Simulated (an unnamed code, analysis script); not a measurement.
# Holding the magnetic moment of FeCo

FeCo in the cubic space group Pm3̄m, a = 2.857 Å. The total spin moment was held at a series of values (the cell holds 2 atoms), calculated in the unnamed code with the PBE functional (a plane-wave cutoff of 420 eV and 13 × 13 × 13 k-points). The second plot shows the slope dE/dM, which is the magnetic field needed to hold each moment (1 meV/μB is 17.3 T). Energies count from the state without a moment.

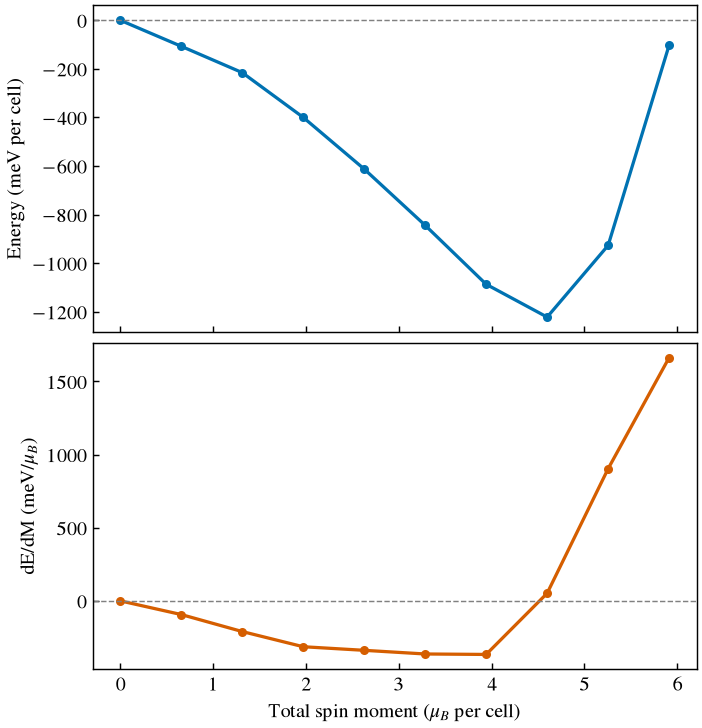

The energy falls as soon as a moment forms, so the state without spin is unstable, as by Stoner's criterion. A run with a free moment settles at 4.55 μB per cell, where the slope vanishes. The lowest point of the curve is 1220 meV below the state without spin. Holding 5.91 μB would take about 29000 T, far more than any laboratory magnet gives. Antiferromagnetic orders need runs of their own, so this doesn't tell whether one of them lies lower.

Wall times in the study that this comes from, which may hold more runs than are used here (unnamed code, FeCo, 2 atoms, k-mesh 13×13×13, cutoff 420 eV), on shared hosts:

| run | level | hardware | runs | wall time |
| --- | --- | --- | --- | --- |
| SCF, from a saved state | PBE, spin-polarised | 2 threads of Intel Xeon at 2.50GHz (Skylake/Cascade Lake) | 1 | 6.2 s |
| SCF | PBE | 1 thread of Intel Xeon at 2.50GHz (Skylake/Cascade Lake) | 2 | 5.7 to 5.9 s each |
| SCF | PBE, spin-polarised | 1 thread of Intel Xeon at 2.50GHz (Skylake/Cascade Lake) | 13 | 11 to 24 s each |

Each time is that of one step. Some steps read the files of earlier runs, which need not all be listed here.
